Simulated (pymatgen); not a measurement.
# RhSb seen with X-rays and with neutrons

RhSb (space group Pnma, No. 62), a = 5.972 Å, b = 3.862 Å and c = 6.324 Å. The two patterns below are simulations from the same structure, for Cr Kα radiation (2.2910 Å) and neutrons of 1 Å (without magnetic scattering). The axis d doesn’t depend on the wavelength, so lines of the same planes stand at the same place.

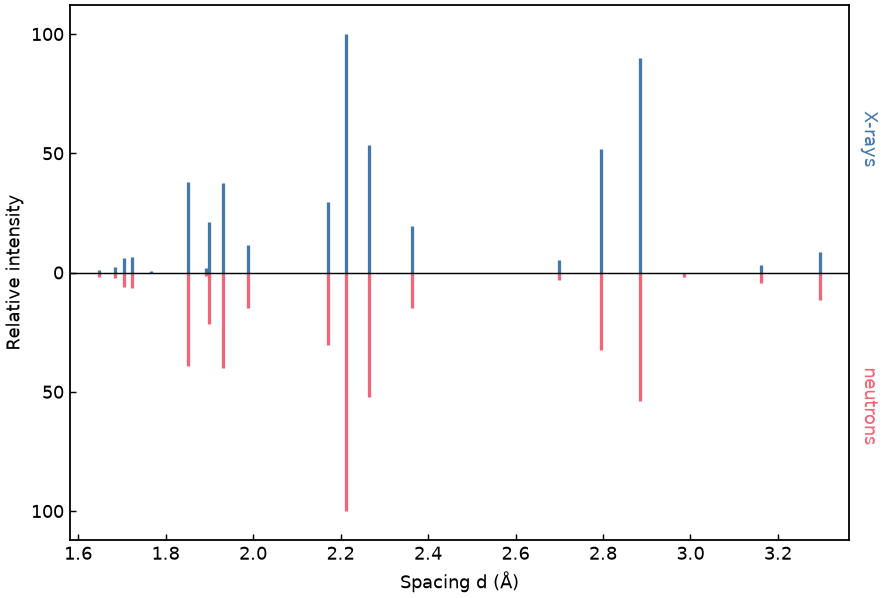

(211), at d = 2.213 Å, is the strongest line with both in the range shown. (111) goes from 90 % with X-rays to 54 % with neutrons. X-rays scatter from electrons, so Sb with 51 of them outweighs Rh with 45, and the atoms' scattering falls off towards small d. Neutrons scatter from nuclei, without such a fall-off, and with scattering lengths that have nothing to do with the number of electrons: 5.6 fm for Sb and 5.9 fm for Rh. The X-ray pattern was computed with B factors of 0.2 to 0.3 Å², the neutron pattern with B factors of 0.9 to 1.0 Å². Both patterns are scaled to their strongest line in the range shown; lines under about 1 % are missing.

What the underlying runs cost (pymatgen, SbRh), all on 1 thread of AMD EPYC 7R43 (Zen 3), shared host:

| run | wall time |
| --- | --- |
| X-ray powder pattern | 2.2 s |
| neutron powder pattern | 3.1 s |
